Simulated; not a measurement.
## Molecular dynamics, with input and output: LaNi2AsN (part 1 of 5)

System: LaNi2AsN (disordered cell, 15 atoms in the cell).
Method: DFT PBEsol, scalar-relativistic, plane waves, PAW, no spin polarisation.

The structure derives from a Materials Project entry. It belongs to a series of runs on one base structure; here: quench, thermostat set-point from 3794 to 300 K. Figures and captions count atoms from 1; the log counts them from 0 in places.

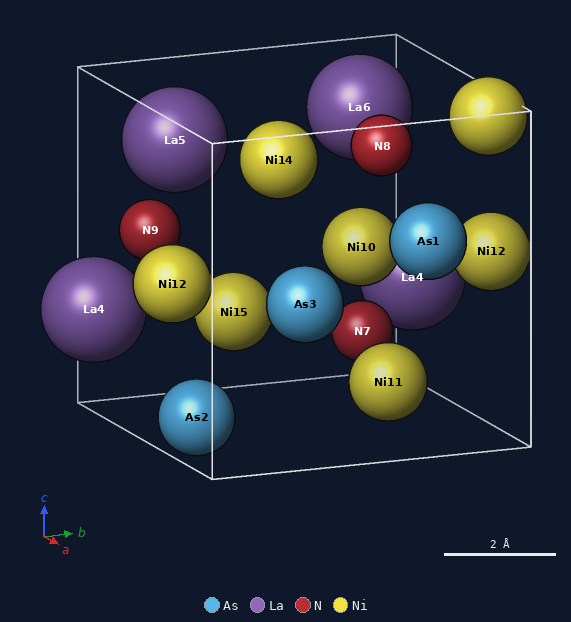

The input geometry (spheres-only view of the cell of the calculation, seen slightly off an axis; atoms are numbered from 1 in the order of the input). An atom can appear more than once, as a periodic image.

Input
```yaml
crystal:
  lattice:
    - [6.2564706057, 0.0, 0.0]
    - [0.0, 6.2564706057, 0.0]
    - [0.0, 0.0, 6.2564706057]
  atoms:
    - { symbol: As, position: [0.8344972413, 0.7471768205, 0.5998621996] }
    - { symbol: As, position: [0.6083352508, 0.1159599801, 0.0844248611] }
    - { symbol: As, position: [0.7862818949, 0.3810568822, 0.4360765795] }
    - { symbol: La, position: [0.1203868917, 0.9994751353, 0.3052399183] }
    - { symbol: La, position: [0.0998586478, 0.2621051321, 0.7809481023] }
    - { symbol: La, position: [0.3041349326, 0.7556450728, 0.8767095645] }
    - { symbol: "N", position: [0.4127713918, 0.7185144459, 0.2383863312] }
    - { symbol: "N", position: [0.8076789628, 0.6126059839, 0.891260497] }
    - { symbol: "N", position: [0.3347219983, 0.0850736645, 0.5829919155] }
    - { symbol: Ni, position: [0.47994563, 0.6865963494, 0.5084345686] }
    - { symbol: Ni, position: [0.6477826018, 0.7003723088, 0.1426123655] }
    - { symbol: Ni, position: [0.6493075848, 0.0229258406, 0.5003006672] }
    - { symbol: Ni, position: [0.8570690962, 0.9264051947, 0.9603045268] }
    - { symbol: Ni, position: [0.7209301222, 0.3264761814, 0.857406002] }
    - { symbol: Ni, position: [0.3869044338, 0.325703339, 0.3283174312] }
basis:
  ecutwfc: 420
kpoints:
  mp_grid: { grid: [1, 1, 1] }
hamiltonian:
  xc: pbesol
scf:
  occupations: { method: gaussian, width: 0.1 }
  convergence: { dr2_threshold: 1.0e-06 }
output:
  forces: true
  stress: true
  eigenvalues: true
md:
  timestep: 2.0
  n_steps: 240
  ensemble: nvt_langevin
  friction: 0.04
  temperature: 3794
  initial_velocities: maxwell_boltzmann
  seed: 636931
  temperature_schedule: [{ n_steps: 240, end_temperature: 300 }]
```

Hardware: 8 threads of Arm Neoverse V2, 24 GiB of memory available, shared host.

Launched with:
```bash
dft run input.yaml --threads 8 --pin off --max-ram 14336MiB --backend cpu --events-out ev --progress --plain --runs-dir out
```

Log
```
Warning: md: disabling space-group detection — thermal motion breaks the input geometry's symmetry, so no spatial operation reduces the k-mesh or symmetrises the density; time reversal is kept, so that k and −k are solved as one point where they differ and the mesh holds both, and exact exchange and, on two spinor components, a DFT+U term hold to it where the run has them: on two components no moment then forms, and a state that bears one, which a typed moment (crystal.atoms[].spin; refused beside efield: under a hybrid functional) reaches, can lie lower, under hf by electronvolts; crystal.symmetry.detect: false (a key that needs symmetry detection or time reversal refuses this as the deck is read) with time_reversal: false beside it drops time reversal too
Warning: scf.convergence.dr2_threshold = 1e-6 eV is looser than this run's default, which is 1e-7 eV or tighter. The error in the forces grows as the threshold's square root, so leave the key out unless less accurate forces are enough
Warning: output.stress: scf.convergence.dr2_threshold = 1e-6 eV is looser than the 1.5e-9 eV advised for a printed stress (1e-10 eV for each atom of the cell: 15). What an SCF threshold leaves in a stress goes as its square root, and in the free energy as the threshold itself, and one threshold admits the most on a small cell: of the crystals measured, under no hybrid functional and no lock of the moments, on runs that ended without the residual-converged pass, on stresses that held no estimate of that error, the worst erred by over 100 MPa in a component at 1e-7 eV an atom and by under 5 at 1e-10. Set scf.convergence.dr2_threshold to 1.5e-9 eV or tighter. The threshold is an SCF's pass mark: one that does not reach it within its budget of iterations ends unconverged, or closes short of it on a stop that the run arms, and scf.convergence.dr2_threshold's page says what that costs each kind of run
Engine: dft, aarch64-unknown-linux-gnu
Pseudopotentials: kind: paw
Pseudopotential: As, paw, valence charge 15, recommended cutoff 420 eV (normal), As.paw
Pseudopotential: La, paw, valence charge 11, recommended cutoff 420 eV (normal), La.paw
Pseudopotential: N, paw, valence charge 5, recommended cutoff 420 eV (normal), N.paw
Pseudopotential: Ni, paw, valence charge 18, recommended cutoff 420 eV (normal), Ni.paw
Functional definition: PBEsol
  exchange = pbesol_x
  correlation = pbesol_c
Crystal: 15 atoms, lattice volume = 244.900 Å³
Basis set: ecut = 420 eV, 4801 PW (Γ), exchange–correlation on 90×90×90 points (8 copies of the dense FFT grid, shifted against one another)
Bands: 121, of which v1, the nominal top of the filled ones, is band 101 counted from 1 (100 counted from 0)
Symmetry: 1 space group operations
k-points: 1
Non-local potential: As, projectors of the file, l = 0: 2, l = 1: 2, l = 2: 3, l = 3: 1
Non-local potential: La, projectors of the file, l = 0: 3, l = 1: 2, l = 2: 2, l = 3: 3
Non-local potential: N, projectors of the file, l = 0: 2, l = 1: 2, l = 2: 1
Non-local potential: Ni, projectors of the file, l = 0: 3, l = 1: 2, l = 2: 3, l = 3: 1
PAW form: soft (Blöchl's): semilocal exchange-correlation on the pseudo side does not see the compensation charge
PAW frozen core: As, regenerated for the run's functional, and the local potential with it (the file was generated under x = pbe(κ = 0.804, μ = 0.2195149727645171), c = pbe(β = 0.06672455060314922))
PAW frozen core: La, regenerated for the run's functional, and the local potential with it (the file was generated under x = pbe(κ = 0.804, μ = 0.2195149727645171), c = pbe(β = 0.06672455060314922))
PAW frozen core: N, regenerated for the run's functional, and the local potential with it (the file was generated under x = pbe(κ = 0.804, μ = 0.2195149727645171), c = pbe(β = 0.06672455060314922))
PAW frozen core: Ni, regenerated for the run's functional, and the local potential with it (the file was generated under x = pbe(κ = 0.804, μ = 0.2195149727645171), c = pbe(β = 0.06672455060314922))
PAW one-centre angular grid: As, 590 points (default); XC on 64 Gauss nodes
PAW one-centre angular grid: La, 590 points (default); XC on 64 Gauss nodes
PAW one-centre angular grid: N, 110 points (default); XC on 64 Gauss nodes
PAW one-centre angular grid: Ni, 590 points (default); XC on 64 Gauss nodes
Initial density: superposition of atomic densities (neutral atoms: chi_scale 0, normalization atom), corrected by the library's trained network
Initial wavefunctions: pseudopotential atomic-orbital guess
Functional: x = pbesol(κ = 0.804, μ = 0.12345679012345678), c = pbesol(β = 0.046)
SCF iter   1: F=—  HF=-68890.122748 eV  |F-HF|=—  |Δ(HF+E_count)|=         —  Δρ=3.47e-2  dr2=2.68e0  ethr=1.77e-3  ⟨swp⟩=6.0  Hψ=441  notcnv=0
preconditioner: auto → LDOS  [insulator: Δε(μ)=0.479 eV  Ē_g=7.785 eV  σ=0.100 eV  W_gap=0.57  n_scr=80 (ndim 8)  ℏωp=25.7 eV  f_vac=0.025  D(μ)=15.05/eV (n_scr^D=170)  ε∞_Penn≈11.9  β→1.0]
SCF iter   2: F=—  HF=-68889.964865 eV  |F-HF|=—  |Δ(HF+E_count)|=   1.58e-1  Δρ=3.16e-2  dr2=1.60e0  ethr=1.33e-3  ⟨swp⟩=3.0  Hψ=199  notcnv=0  defer=12
SCF iter   3: F=—  HF=-68889.786742 eV  |F-HF|=—  |Δ(HF+E_count)|=   1.78e-1  Δρ=2.05e-2  dr2=8.52e-1  ethr=7.96e-4  ⟨swp⟩=4.0  Hψ=223  notcnv=0  defer=12
SCF iter   4: F=—  HF=-68889.729210 eV  |F-HF|=—  |Δ(HF+E_count)|=   5.75e-2  Δρ=1.22e-2  dr2=3.69e-1  ethr=4.24e-4  ⟨swp⟩=2.0  Hψ=146  notcnv=0  defer=12
SCF iter   5: F=—  HF=-68889.709577 eV  |F-HF|=—  |Δ(HF+E_count)|=   1.96e-2  Δρ=6.98e-3  dr2=1.16e-1  ethr=1.83e-4  ⟨swp⟩=2.0  Hψ=112  notcnv=0  defer=12
SCF iter   6: F=—  HF=-68889.706650 eV  |F-HF|=—  |Δ(HF+E_count)|=   2.93e-3  Δρ=4.60e-3  dr2=4.49e-2  ethr=5.78e-5  ⟨swp⟩=2.0  Hψ=187  notcnv=0  defer=12
SCF iter   7: F=—  HF=-68889.705055 eV  |F-HF|=—  |Δ(HF+E_count)|=   1.59e-3  Δρ=2.49e-3  dr2=1.33e-2  ethr=2.23e-5  ⟨swp⟩=2.0  Hψ=119  notcnv=0  defer=12
SCF iter   8: F=—  HF=-68889.704579 eV  |F-HF|=—  |Δ(HF+E_count)|=   4.76e-4  Δρ=1.12e-3  dr2=2.78e-3  ethr=6.60e-6  ⟨swp⟩=1.0  Hψ=109  notcnv=0  defer=12
SCF iter   9: F=—  HF=-68889.704540 eV  |F-HF|=—  |Δ(HF+E_count)|=   3.90e-5  Δρ=6.16e-4  dr2=7.87e-4  ethr=1.38e-6  ⟨swp⟩=1.0  Hψ=109  notcnv=0  defer=12
SCF iter  10: F=—  HF=-68889.704440 eV  |F-HF|=—  |Δ(HF+E_count)|=   1.00e-4  Δρ=3.92e-4  dr2=3.33e-4  ethr=3.92e-7  ⟨swp⟩=2.0  Hψ=215  notcnv=0  defer=12
SCF iter  11: F=—  HF=-68889.704424 eV  |F-HF|=—  |Δ(HF+E_count)|=   1.54e-5  Δρ=2.58e-4  dr2=1.55e-4  ethr=1.66e-7  ⟨swp⟩=1.0  Hψ=109  notcnv=0  defer=12
SCF iter  12: F=—  HF=-68889.704416 eV  |F-HF|=—  |Δ(HF+E_count)|=   8.47e-6  Δρ=1.93e-4  dr2=8.88e-5  ethr=7.71e-8  ⟨swp⟩=1.0  Hψ=109  notcnv=0  defer=12
SCF iter  13: F=—  HF=-68889.704410 eV  |F-HF|=—  |Δ(HF+E_count)|=   5.75e-6  Δρ=1.05e-4  dr2=3.00e-5  ethr=4.42e-8  ⟨swp⟩=1.0  Hψ=109  notcnv=0  defer=12
SCF iter  14: F=—  HF=-68889.704408 eV  |F-HF|=—  |Δ(HF+E_count)|=   1.84e-6  Δρ=6.82e-5  dr2=1.29e-5  ethr=1.49e-8  ⟨swp⟩=2.0  Hψ=209  notcnv=0  defer=12
SCF iter  15: F=—  HF=-68889.704407 eV  |F-HF|=—  |Δ(HF+E_count)|=   8.94e-7  Δρ=4.78e-5  dr2=6.11e-6  ethr=6.43e-9  ⟨swp⟩=2.0  Hψ=125  notcnv=0  defer=12
SCF iter  16: F=—  HF=-68889.704407 eV  |F-HF|=—  |Δ(HF+E_count)|=   5.63e-7  Δρ=3.91e-5  dr2=3.71e-6  ethr=3.04e-9  ⟨swp⟩=2.0  Hψ=210  notcnv=0  defer=12
SCF iter  17: F=—  HF=-68889.704407 eV  |F-HF|=—  |Δ(HF+E_count)|=   1.30e-7  Δρ=2.17e-5  dr2=1.20e-6  ethr=1.85e-9  ⟨swp⟩=1.0  Hψ=109  notcnv=0  defer=12
SCF iter  18: F=-68889.704406 eV  HF=-68889.704407 eV  |F-HF|=2.88e-7  |Δ(HF+E_count)|=   6.12e-8  Δρ=1.14e-5  dr2=3.27e-7  ethr=4.98e-10  ⟨swp⟩=11.0  Hψ=472  notcnv=0
SCF 1 converged in 18 iterations: F = -68889.704406 eV  dr2 = 3.27e-7
  greatest PAW one-centre occupation: 1.002 electrons in one spin orbital (limit 2), on the Ni atom at site 12 (counted from 0), in its partial waves of l = 1
md step     0: t =     0.00 fs  T =  3541.1 K (target 3794.0 K)  F+E_penalty+E_count = -68889.70440624 eV  E_kin = 6.865774 eV  P_inst = 6.6865 GPa  (18 SCF iters)
Initial density: handed on by an earlier stage of this run
Initial wavefunctions: those handed on with the density
iter 1 solved again at ethr=7.05e-5 eV; its pass at ethr=3.10e-3 eV (dr2=1.42e-1 eV) is discarded
SCF iter   1: F=—  HF=-68889.789011 eV  |F-HF|=—  |Δ(HF+E_count)|=         —  Δρ=9.23e-3  dr2=1.42e-1  ethr=7.05e-5  ⟨swp⟩=2.0  Hψ=587  notcnv=0
preconditioner: auto → LDOS  [insulator: Δε(μ)=0.313 eV  Ē_g=7.758 eV  σ=0.100 eV  W_gap=0.59  n_scr=80 (ndim 8)  ℏωp=25.7 eV  f_vac=0.021  D(μ)=15.46/eV (n_scr^D=170)  ε∞_Penn≈11.9  β→1.0]
SCF iter   2: F=—  HF=-68889.781769 eV  |F-HF|=—  |Δ(HF+E_count)|=   7.24e-3  Δρ=4.54e-3  dr2=4.92e-2  ethr=7.05e-5  ⟨swp⟩=2.0  Hψ=195  notcnv=0
SCF iter   3: F=—  HF=-68889.775740 eV  |F-HF|=—  |Δ(HF+E_count)|=   6.03e-3  Δρ=3.87e-3  dr2=3.41e-2  ethr=2.45e-5  ⟨swp⟩=2.0  Hψ=221  notcnv=0
SCF iter   4: F=—  HF=-68889.774439 eV  |F-HF|=—  |Δ(HF+E_count)|=   1.30e-3  Δρ=2.43e-3  dr2=1.23e-2  ethr=1.69e-5  ⟨swp⟩=2.0  Hψ=122  notcnv=0
SCF iter   5: F=—  HF=-68889.773555 eV  |F-HF|=—  |Δ(HF+E_count)|=   8.84e-4  Δρ=1.45e-3  dr2=4.42e-3  ethr=6.09e-6  ⟨swp⟩=2.0  Hψ=122  notcnv=0
SCF iter   6: F=—  HF=-68889.773467 eV  |F-HF|=—  |Δ(HF+E_count)|=   8.82e-5  Δρ=8.68e-4  dr2=1.61e-3  ethr=2.20e-6  ⟨swp⟩=1.0  Hψ=121  notcnv=0
SCF iter   7: F=—  HF=-68889.773434 eV  |F-HF|=—  |Δ(HF+E_count)|=   3.24e-5  Δρ=6.73e-4  dr2=9.91e-4  ethr=8.03e-7  ⟨swp⟩=2.0  Hψ=124  notcnv=0
SCF iter   8: F=—  HF=-68889.773254 eV  |F-HF|=—  |Δ(HF+E_count)|=   1.80e-4  Δρ=4.58e-4  dr2=4.59e-4  ethr=4.93e-7  ⟨swp⟩=2.0  Hψ=122  notcnv=0
SCF iter   9: F=—  HF=-68889.773231 eV  |F-HF|=—  |Δ(HF+E_count)|=   2.34e-5  Δρ=2.08e-4  dr2=9.08e-5  ethr=2.29e-7  ⟨swp⟩=1.0  Hψ=121  notcnv=0
SCF iter  10: F=—  HF=-68889.773229 eV  |F-HF|=—  |Δ(HF+E_count)|=   1.37e-6  Δρ=8.66e-5  dr2=1.83e-5  ethr=4.52e-8  ⟨swp⟩=2.0  Hψ=127  notcnv=0
SCF iter  11: F=—  HF=-68889.773229 eV  |F-HF|=—  |Δ(HF+E_count)|=   8.63e-8  Δρ=6.98e-5  dr2=1.27e-5  ethr=9.12e-9  ⟨swp⟩=2.0  Hψ=122  notcnv=0
SCF iter  12: F=—  HF=-68889.773229 eV  |F-HF|=—  |Δ(HF+E_count)|=   6.29e-7  Δρ=3.80e-5  dr2=4.61e-6  ethr=6.30e-9  ⟨swp⟩=1.0  Hψ=121  notcnv=0
SCF iter  13: F=—  HF=-68889.773228 eV  |F-HF|=—  |Δ(HF+E_count)|=   3.04e-7  Δρ=2.51e-5  dr2=1.74e-6  ethr=2.29e-9  ⟨swp⟩=1.0  Hψ=121  notcnv=0
SCF iter  14: F=-68889.773228 eV  HF=-68889.773228 eV  |F-HF|=5.14e-7  |Δ(HF+E_count)|=   1.44e-7  Δρ=1.45e-5  dr2=5.89e-7  ethr=4.98e-10  ⟨swp⟩=5.0  Hψ=456  notcnv=0
SCF 2 converged in 14 iterations: F = -68889.773228 eV  dr2 = 5.89e-7
[... from here on the iterations of each SCF are left out, up to the last one ...]
md step     1: t =     2.00 fs  T =  3947.4 K (target 3786.7 K)  F+E_penalty+E_count = -68889.77322766 eV  E_kin = 7.653592 eV  P_inst = 6.8339 GPa  (14 SCF iters)
[... from here on the SCF iterations and repeated set-up lines of each step are left out, up to the last step ...]
SCF 3 converged in 14 iterations: F = -68889.811331 eV  dr2 = 4.53e-7
md step     2: t =     4.00 fs  T =  4361.3 K (target 3772.2 K)  F+E_penalty+E_count = -68889.81133067 eV  E_kin = 8.456079 eV  P_inst = 7.1221 GPa  (14 SCF iters)
SCF 4 converged in 14 iterations: F = -68889.788866 eV  dr2 = 3.81e-7
md step     3: t =     6.00 fs  T =  3509.0 K (target 3757.6 K)  F+E_penalty+E_count = -68889.78886622 eV  E_kin = 6.803633 eV  P_inst = 6.4274 GPa  (14 SCF iters)
SCF 5 converged in 13 iterations: F = -68889.719345 eV  dr2 = 7.51e-7
md step     4: t =     8.00 fs  T =  4112.7 K (target 3743.0 K)  F+E_penalty+E_count = -68889.71934546 eV  E_kin = 7.974028 eV  P_inst = 6.9627 GPa  (13 SCF iters)
SCF 6 converged in 11 iterations: F = -68889.651049 eV  dr2 = 7.01e-7
md step     5: t =    10.00 fs  T =  2806.6 K (target 3728.5 K)  F+E_penalty+E_count = -68889.65104941 eV  E_kin = 5.441743 eV  P_inst = 5.8314 GPa  (11 SCF iters)
SCF 7 converged in 10 iterations: F = -68889.632992 eV  dr2 = 1.41e-7
md step     6: t =    12.00 fs  T =  2922.4 K (target 3713.9 K)  F+E_penalty+E_count = -68889.63299181 eV  E_kin = 5.666215 eV  P_inst = 5.7795 GPa  (10 SCF iters)
SCF 8 converged in 10 iterations: F = -68889.643117 eV  dr2 = 8.76e-7
md step     7: t =    14.00 fs  T =  2207.4 K (target 3699.4 K)  F+E_penalty+E_count = -68889.64311688 eV  E_kin = 4.279852 eV  P_inst = 4.8380 GPa  (10 SCF iters)
SCF 9 converged in 8 iterations: F = -68889.634841 eV  dr2 = 5.31e-7
md step     8: t =    16.00 fs  T =  2425.3 K (target 3684.8 K)  F+E_penalty+E_count = -68889.63484112 eV  E_kin = 4.702335 eV  P_inst = 4.6398 GPa  (8 SCF iters)
SCF 10 converged in 9 iterations: F = -68889.598859 eV  dr2 = 3.57e-7
md step     9: t =    18.00 fs  T =  3053.1 K (target 3670.3 K)  F+E_penalty+E_count = -68889.59885911 eV  E_kin = 5.919613 eV  P_inst = 4.8553 GPa  (9 SCF iters)
SCF 11 converged in 12 iterations: F = -68889.604714 eV  dr2 = 7.28e-7
md step    10: t =    20.00 fs  T =  3384.3 K (target 3655.7 K)  F+E_penalty+E_count = -68889.60471385 eV  E_kin = 6.561751 eV  P_inst = 4.6684 GPa  (12 SCF iters)
SCF 12 converged in 10 iterations: F = -68889.669729 eV  dr2 = 4.72e-7
md step    11: t =    22.00 fs  T =  3993.6 K (target 3641.1 K)  F+E_penalty+E_count = -68889.66972864 eV  E_kin = 7.743165 eV  P_inst = 4.5411 GPa  (10 SCF iters)
SCF 13 converged in 11 iterations: F = -68889.766394 eV  dr2 = 6.03e-7
md step    12: t =    24.00 fs  T =  3308.5 K (target 3626.6 K)  F+E_penalty+E_count = -68889.76639366 eV  E_kin = 6.414856 eV  P_inst = 3.4148 GPa  (11 SCF iters)
SCF 14 converged in 11 iterations: F = -68889.847759 eV  dr2 = 5.72e-7
md step    13: t =    26.00 fs  T =  3327.8 K (target 3612.0 K)  F+E_penalty+E_count = -68889.84775919 eV  E_kin = 6.452365 eV  P_inst = 3.0177 GPa  (11 SCF iters)
SCF 15 converged in 10 iterations: F = -68889.895571 eV  dr2 = 6.44e-7
md step    14: t =    28.00 fs  T =  3314.6 K (target 3597.5 K)  F+E_penalty+E_count = -68889.89557136 eV  E_kin = 6.426757 eV  P_inst = 2.6420 GPa  (10 SCF iters)
SCF 16 converged in 10 iterations: F = -68889.921992 eV  dr2 = 6.89e-7
md step    15: t =    30.00 fs  T =  3606.4 K (target 3582.9 K)  F+E_penalty+E_count = -68889.92199174 eV  E_kin = 6.992515 eV  P_inst = 2.6104 GPa  (10 SCF iters)
SCF 17 converged in 10 iterations: F = -68889.869681 eV  dr2 = 5.81e-7
```

Timing: the PBEsol dynamics run behind this (15 atoms in its input) took 3.6 min of wall time on 8 threads of Arm Neoverse V2. The machine was shared, so the time is rough. The program was a development build.
